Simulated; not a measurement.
# AlCu: single-point calculation

AlCu (P-1, 10 atoms in the cell), computed with DFT, PBE, plane waves, PAW, no spin polarisation.

The structure derives from a Materials Project entry. Figures and captions count atoms from 1; the log counts them from 0 in places.

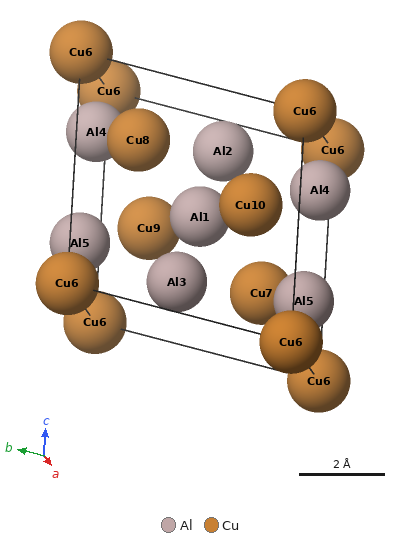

*The structure as given in the input (spheres-only view of the cell of the calculation, seen at an oblique angle; atoms are numbered from 1 in the order of the input). An atom can appear more than once, as a periodic image.*

Input file
```yaml
crystal:
  lattice:
    - [4.1035033591, 0.0058786166, 0.0031682483]
    - [2.0426659461, 6.0461897417, -0.0015130653]
    - [2.0525342332, 2.1091145205, 5.6879959382]
  atoms:
    - { symbol: Al, position: [0.5, 0.5, 0.5] }
    - { symbol: Al, position: [0.8443636022, 0.4607819537, 0.8503677476] }
    - { symbol: Al, position: [0.1556363978, 0.5392180463, 0.1496322524] }
    - { symbol: Al, position: [0.6218056504, 0.9947616901, 0.7616900623] }
    - { symbol: Al, position: [0.3781943496, 0.0052383099, 0.2383099377] }
    - { symbol: Cu, position: [0.0, 0.0, 0.0] }
    - { symbol: Cu, position: [0.742014818, 0.2409842717, 0.2752237778] }
    - { symbol: Cu, position: [0.257985182, 0.7590157283, 0.7247762222] }
    - { symbol: Cu, position: [0.8909596285, 0.7719547594, 0.4461368738] }
    - { symbol: Cu, position: [0.1090403715, 0.2280452406, 0.5538631262] }
basis:
  ecutwfc: 420
  precision: f64
kpoints:
  mp_grid: { grid: [10, 6, 6] }
hamiltonian:
  xc: pbe
  pseudopotentials: { kind: paw, source: dft }
scf:
  occupations: { method: gaussian, width: 0.1 }
  eigensolver: { kind: davidson }
output:
  forces: true
  eigenvalues: true
  stress: true
```

Launch command:
```bash
dft run input.yaml --threads 2 --pin off --max-ram 5120MiB --backend cpu --events-out ev --progress --plain --runs-dir out
```

Log
```
Warning: basis.ecutwfc = 420 eV is below the records' recommended 900 eV, and the density's cutoff is lower with it unless basis.ecutrho_ratio is high enough to keep the records' density cutoff: compare with a run at a higher cutoff
Engine: dft, aarch64-unknown-linux-gnu
Pseudopotentials: kind: paw
Pseudopotential: Al, paw, valence charge 11, recommended cutoff 900 eV (normal), Al.paw
Pseudopotential: Cu, paw, valence charge 19, recommended cutoff 700 eV (normal), Cu.paw
Functional definition: PBE
  parameter kappa = 0.804
  parameter beta = 0.06672455060314922
  exchange = pbe_x(kappa = kappa, mu = beta*pi^2/3)
  correlation = pbe_c(beta = beta)
Crystal: 10 atoms, lattice volume = 141.041 Å³
Basis set: ecut = 420 eV, 2773 PW (Γ), exchange–correlation on 60×90×90 points (8 copies of the dense FFT grid, shifted against one another)
Bands: 90, of which v1, the nominal top of the filled ones, is band 75 counted from 1 (74 counted from 0)
Symmetry: 2 space group operations
Space group: P-1 (ITA 2), of the structure as read, at distance tolerance 5.2e-5 Å
k-points: 184 of 360
Non-local potential: Al, projectors of the file, l = 0: 2, l = 1: 2, l = 2: 1
Non-local potential: Cu, projectors of the file, l = 0: 3, l = 1: 3, l = 2: 3, l = 3: 1, l = 4: 1
PAW form: soft (Blöchl's): semilocal exchange-correlation on the pseudo side does not see the compensation charge
PAW one-centre angular grid: Al, 110 points (default); XC on 64 Gauss nodes
PAW one-centre angular grid: Cu, 590 points (default); XC on 64 Gauss nodes
Initial density: superposition of atomic densities (chi_scale 0.1, normalization cell, long waves kept (reshape's long-wave potential 0.03 eV rms))
Initial wavefunctions: pseudopotential atomic-orbital guess
Functional: x = pbe(κ = 0.804, μ = 0.2195149727645171), c = pbe(β = 0.06672455060314922)
SCF iter   1: F=—  HF=-45278.104022 eV  |F-HF|=—  |Δ(HF+E_count)|=         —  Δρ=3.49e-1  dr2=1.45e2  ethr=1.00e-1  ⟨swp⟩=5.1  Hψ=48003  notcnv=0
preconditioner: auto → Kerker (q_TF=auto, 2.756 Å⁻¹)  [metal: Δε(μ)=0.005 eV  Ē_g=6.753 eV  σ=0.100 eV  W_gap=0.03  n_scr=46 (ndim 8)  ℏωp=26.2 eV  f_vac=0.000  D(μ)=4.37/eV (n_scr^D=32)]
SCF iter   2: F=—  HF=-45262.020297 eV  |F-HF|=—  |Δ(HF+E_count)|=    1.61e1  Δρ=1.34e-1  dr2=2.69e1  ethr=9.67e-2  ⟨swp⟩=2.0  Hψ=33120  notcnv=0
iter 3 solved again at ethr=1.09e-3 eV; its pass at ethr=1.80e-2 eV (dr2=1.63e0 eV) is discarded
SCF iter   3: F=—  HF=-45259.603817 eV  |F-HF|=—  |Δ(HF+E_count)|=    2.42e0  Δρ=2.55e-2  dr2=1.61e0  ethr=1.09e-3  ⟨swp⟩=3.4  Hψ=71272  notcnv=0  defer=57
SCF iter   4: F=—  HF=-45259.332520 eV  |F-HF|=—  |Δ(HF+E_count)|=   2.71e-1  Δρ=7.10e-3  dr2=1.63e-1  ethr=1.08e-3  ⟨swp⟩=4.4  Hψ=36061  notcnv=0  defer=65
SCF iter   5: F=—  HF=-45259.301581 eV  |F-HF|=—  |Δ(HF+E_count)|=   3.09e-2  Δρ=1.61e-3  dr2=6.50e-3  ethr=1.09e-4  ⟨swp⟩=3.8  Hψ=35632  notcnv=0  defer=51
SCF iter   6: F=—  HF=-45259.300857 eV  |F-HF|=—  |Δ(HF+E_count)|=   7.24e-4  Δρ=1.22e-3  dr2=1.55e-3  ethr=4.33e-6  ⟨swp⟩=3.1  Hψ=36974  notcnv=0  defer=9
SCF iter   7: F=—  HF=-45259.300530 eV  |F-HF|=—  |Δ(HF+E_count)|=   3.27e-4  Δρ=3.13e-4  dr2=1.91e-4  ethr=1.03e-6  ⟨swp⟩=3.0  Hψ=35638  notcnv=0  defer=3
SCF iter   8: F=—  HF=-45259.300521 eV  |F-HF|=—  |Δ(HF+E_count)|=   8.63e-6  Δρ=1.02e-4  dr2=2.07e-5  ethr=1.27e-7  ⟨swp⟩=3.0  Hψ=32563  notcnv=0  defer=2
SCF iter   9: F=—  HF=-45259.300350 eV  |F-HF|=—  |Δ(HF+E_count)|=   1.71e-4  Δρ=4.79e-5  dr2=3.29e-6  ethr=1.38e-8  ⟨swp⟩=3.0  Hψ=35520  notcnv=0  defer=2
SCF iter  10: F=—  HF=-45259.300349 eV  |F-HF|=—  |Δ(HF+E_count)|=   5.52e-7  Δρ=1.32e-5  dr2=1.61e-7  ethr=2.19e-9  ⟨swp⟩=3.0  Hψ=30907  notcnv=0  defer=2
SCF iter  11: F=-45259.300349 eV  HF=-45259.300349 eV  |F-HF|=2.83e-8  |Δ(HF+E_count)|=   1.62e-8  Δρ=4.79e-6  dr2=2.69e-8  ethr=1.07e-10  ⟨swp⟩=3.3  Hψ=37141  notcnv=0  defer=1
SCF 1 converged in 11 iterations: F = -45259.300349 eV  dr2 = 2.69e-8
  Residual-converged pass: ⟨swp⟩=3.0  Hψ=33401  notcnv=0  max |occ|·‖R‖ = 6.3e-6 eV (tolerance 6.7e-6 eV)  dr2=2.70e-8  dr2_onsite=6.92e-9  max |Δocc| = 4.4e-9
  greatest PAW one-centre occupation: 0.995 electrons in one spin orbital (limit 2), on the Cu atom at site 7 (counted from 0), in its partial waves of l = 0
```

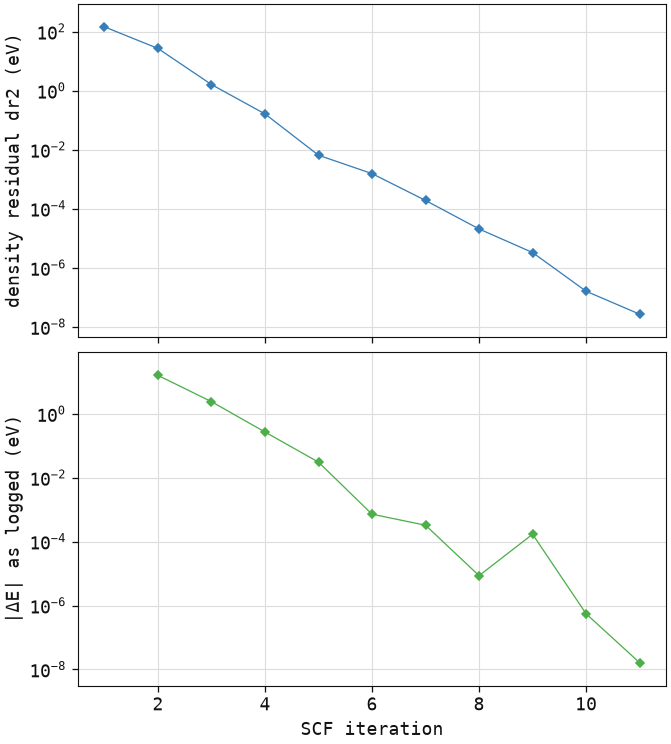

*Convergence of the self-consistent field: density residual dr2 and size of the energy change against the SCF iteration.*

The residual falls at every step.

```
SCF converged after 11 iterations
Free energy (F): -45259.300349 eV
Harris-Foulkes:  -45259.300349 eV  (|F-HF|=2.83e-8)
Internal energy: -45259.290991 eV  (E = F + TS)
E sigma→0 (E₀):  -45259.295670 eV
Entropy (-TS):   -0.009359 eV (-0.936 meV/atom)
Fermi energy:    13.243369 eV
--- Per-component energies (eV) ---
  E_band       = -4597.409989
  E_kinetic    = 4190.421724
  E_local      = -37615.709702  (includes V_loc(G=0)·N_el)
  E_nonlocal   = 4052.333779
  E_hartree    = 13340.067836
  E_xc         = -1032.360402
  E_vxc        = -1340.829854  (∫ρ·V_xc dr)
  E_paw        = -8860.319158  (= ΣΔE_a)
  E_vpaw       = -563.732250  (= ΣTr[D̂ρ^β])
  E_aug_tail   = -0.007644  (compensation charges beyond the density's cutoff)
  E_ewald      = -19333.717423
  E_smearing   = -0.009359  (= −TS)
  E_closure    = -0.000000  (closes the sum)
  Σ components = -45259.300349   (vs F -45259.300349, Δ=0.00e0)
--- Forces (eV/Å), atoms counted from 1 ---
  atom   1  Al     0.00000000     0.00000000     0.00000000
  atom   2  Al    -0.00151875     0.01701565     0.06320644
  atom   3  Al     0.00151875    -0.01701565    -0.06320644
  atom   4  Al     0.00005704     0.03497179     0.05068315
  atom   5  Al    -0.00005704    -0.03497179    -0.05068315
  atom   6  Cu     0.00000000     0.00000000     0.00000000
  atom   7  Cu    -0.00394649    -0.03538232    -0.00130663
  atom   8  Cu     0.00394649     0.03538232     0.00130663
  atom   9  Cu     0.00264490     0.02284476     0.02233443
  atom  10  Cu    -0.00264490    -0.02284476    -0.02233443
  max |Σ_I F_I| component: 0.00e0 eV/Å
--- Stress (GPa, compression-positive) ---
        0.496348       0.018606       0.017808
        0.018606      -0.099615      -0.020985
        0.017808      -0.020985      -0.901055
  P = ⅓ Tr σ = -0.1681 GPa (-1.681 kbar)
--- Band table (eV; the first three rows and the last of 184) ---
  k-point 0: bands = ["-100.8018", "-100.8018", "-100.7155", "-100.7155", "-100.6527", "-91.2462", "-91.2456", "-91.2166", "-91.2162", "-91.1479", "-58.1219", "-58.1181", "-58.0835", "-58.0823", "-58.0760", "-58.0741", "-58.0321", "-58.0320", "-58.0118", "-58.0111", "-57.9920", "-57.9848", "-57.9844", "-57.9247", "-57.9066", "-52.4734", "-52.4642", "-52.4499", "-52.4292", "-52.4251", "-52.4200", "-52.4152", "-52.4021", "-52.3921", "-52.3906", "-52.3761", "-52.3671", "-52.3253", "-52.2966", "-52.2893", "2.4608", "6.5116", "6.5551", "6.7694", "6.8854", "7.6716", "7.7888", "8.3050", "8.3780", "8.5712", "8.6294", "8.7108", "8.7462", "8.7899", "8.9376", "9.0869", "9.1439", "9.1624", "9.2509", "9.2555", "9.4443", "9.4460", "9.5612", "9.6335", "9.7116", "9.7651", "9.9469", "10.0466", "10.2985", "10.5007", "10.6190", "10.9632", "12.7243", "13.0042", "14.1465", "14.4050", "14.4927", "15.1659", "15.2374", "15.3466", "16.3806", "16.9704", "19.2530", "19.3147", "19.4584", "19.5417", "19.6304", "19.8392", "19.8723", "20.1672"]
  k-point 1: bands = ["-100.8020", "-100.8011", "-100.7155", "-100.7152", "-100.6525", "-91.2462", "-91.2453", "-91.2164", "-91.2161", "-91.1478", "-58.1218", "-58.1195", "-58.0873", "-58.0814", "-58.0733", "-58.0676", "-58.0343", "-58.0305", "-58.0093", "-58.0039", "-57.9928", "-57.9875", "-57.9840", "-57.9249", "-57.9032", "-52.4630", "-52.4481", "-52.4403", "-52.4326", "-52.4229", "-52.4194", "-52.4119", "-52.3970", "-52.3867", "-52.3760", "-52.3537", "-52.3477", "-52.3353", "-52.3020", "-52.2992", "2.5861", "5.5501", "6.3439", "6.9964", "7.3190", "7.7544", "8.0207", "8.3336", "8.4325", "8.5822", "8.7037", "8.7183", "8.7454", "8.7569", "8.9532", "8.9878", "9.0324", "9.1254", "9.3010", "9.4258", "9.4486", "9.4584", "9.6350", "9.7256", "9.7550", "9.8058", "9.9316", "9.9959", "10.2567", "10.5042", "10.8007", "11.3822", "12.4157", "13.2908", "13.6880", "13.8994", "14.3535", "15.0235", "15.3051", "15.9157", "17.0144", "17.4299", "17.9415", "18.3386", "18.5083", "18.9898", "19.3481", "19.8268", "20.0091", "20.3160"]
  k-point 2: bands = ["-100.8017", "-100.8008", "-100.7151", "-100.7147", "-100.6522", "-91.2460", "-91.2452", "-91.2162", "-91.2159", "-91.1476", "-58.1221", "-58.1171", "-58.0865", "-58.0798", "-58.0713", "-58.0657", "-58.0335", "-58.0295", "-58.0079", "-58.0036", "-57.9919", "-57.9889", "-57.9806", "-57.9221", "-57.9011", "-52.4640", "-52.4431", "-52.4384", "-52.4333", "-52.4221", "-52.4091", "-52.3949", "-52.3829", "-52.3722", "-52.3620", "-52.3522", "-52.3387", "-52.3120", "-52.2945", "-52.2864", "2.9501", "4.5398", "6.1363", "6.7852", "7.7015", "8.0327", "8.1421", "8.4218", "8.5641", "8.6687", "8.7028", "8.7295", "8.7305", "8.7873", "8.8484", "8.9503", "9.0411", "9.1014", "9.3577", "9.4239", "9.4876", "9.6125", "9.6657", "9.7476", "9.8905", "9.9058", "9.9450", "9.9756", "10.1786", "10.4898", "11.8394", "12.2250", "12.2376", "12.5297", "12.8762", "14.1732", "14.5579", "14.9797", "15.2606", "15.8323", "16.3929", "16.8507", "17.1798", "17.7278", "18.3462", "18.9762", "19.5299", "19.9245", "20.1631", "20.4375"]
  k-point 183: bands = ["-100.8009", "-100.8001", "-100.7144", "-100.7141", "-100.6514", "-91.2452", "-91.2451", "-91.2159", "-91.2154", "-91.1472", "-58.1208", "-58.1095", "-58.0823", "-58.0803", "-58.0678", "-58.0666", "-58.0300", "-58.0297", "-58.0061", "-58.0018", "-57.9891", "-57.9822", "-57.9767", "-57.9201", "-57.8996", "-52.4485", "-52.4262", "-52.4128", "-52.4116", "-52.3984", "-52.3917", "-52.3759", "-52.3714", "-52.3568", "-52.3528", "-52.3339", "-52.3223", "-52.3131", "-52.2899", "-52.2592", "4.9176", "5.0584", "7.0110", "7.0219", "7.2710", "7.4312", "7.8491", "7.8517", "8.3652", "8.5377", "8.6228", "8.8182", "8.8860", "8.9953", "9.0445", "9.1645", "9.1807", "9.2375", "9.2717", "9.2890", "9.4287", "9.5267", "9.6320", "9.6733", "9.7453", "9.8499", "9.9462", "10.0593", "10.0635", "10.1539", "10.1563", "10.2132", "10.7967", "11.1257", "11.9372", "12.4939", "13.2378", "15.3626", "15.4070", "17.2188", "17.5369", "17.8114", "17.9530", "17.9791", "18.4369", "18.8091", "18.9303", "20.7074", "20.7407", "20.7490"]
```

Results in brief

- outcome: converged
- space group (tolerance 0.01 Å): P-1 (2)
- electrons treated: 150
- free energy: −45259.3003 eV
- Fermi energy: 13.243 eV
- gap on the k-point mesh: none (metallic)
- pressure: −0.17 GPa
- largest force (length of the vector): 0.065 eV/Å
- hardware: 2 threads of Arm Neoverse V2, 24 GiB of memory available, shared host
- wall time: 1.9 min (CPU time 3.7 min)
- peak memory: 1.4 GiB

Settings chosen away from the usual ones: scf.eigensolver.kind set to davidson; basis.precision set to f64; hamiltonian.pseudopotentials set to {"kind": "paw", "source": "dft"}. These settings are looser than, or depart from, a standard set-up, so the numbers are not reference values for this system. The program warns: the cutoff is below the recommended one.
